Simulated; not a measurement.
# ε₂ of HfO₂ by PBE, LDA and r²SCAN

HfO₂ in the orthorhombic space group Pca2₁, with a = 5.219 Å, b = 5.005 Å and c = 5.033 Å. The same cell was run with PBE, LDA and r²SCAN on 4 × 4 × 4 k-points, for independent particles. The plot shows ε₂ for a field along the crystal's 5.00 Å period.

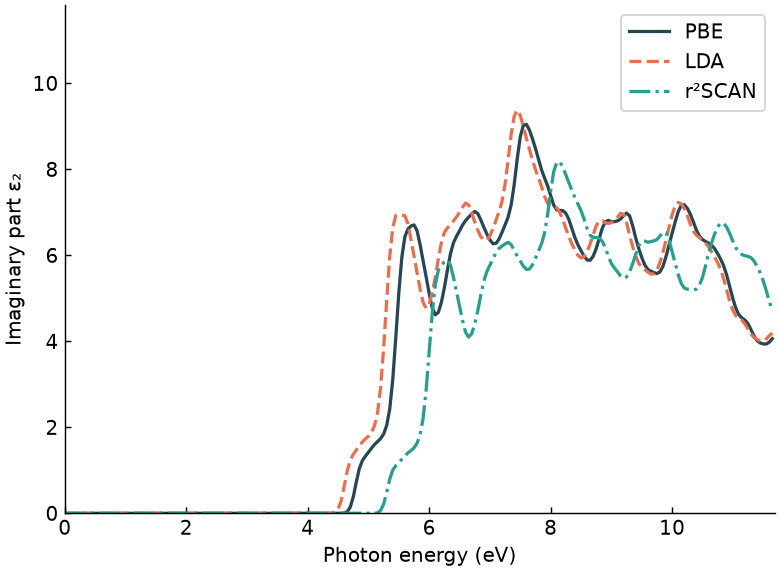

```
functional  smallest vertical gap (eV)  ε∞, field along the crystal's 5.00 Å period
       PBE                        4.68                                         5.41
       LDA                        4.50                                         5.61
    r²SCAN                        5.21                                         4.92
```

r²SCAN opens the widest vertical gap, 5.21 eV, 0.71 eV more than LDA, and has the lowest ε∞. Moved up by 0.70 eV, the curve of LDA stays within 14 % of the tallest peak from that of r²SCAN. Small bumps can be left over from the k-mesh. Excitons are missing, so measured absorption is stronger near its onset. Local fields are left out. All of these functionals as a rule give too small a gap. Spin–orbit coupling, sizeable for Hf, isn't included.

Values given without a source come from calculations.

What the underlying runs cost (SCF and optical response, HfO2, 12 atoms, k-mesh 5×5×5, dense mesh 4×4×4), all on 4 threads of Intel Xeon Platinum 8375C at 2.90GHz (Ice Lake), shared host:

| level | cutoff | wall time |
| --- | --- | --- |
| PBE | 420 eV | 94 s |
| LDA | 420 eV | 96 s |
| r2SCAN | 500 eV | 2.3 min |
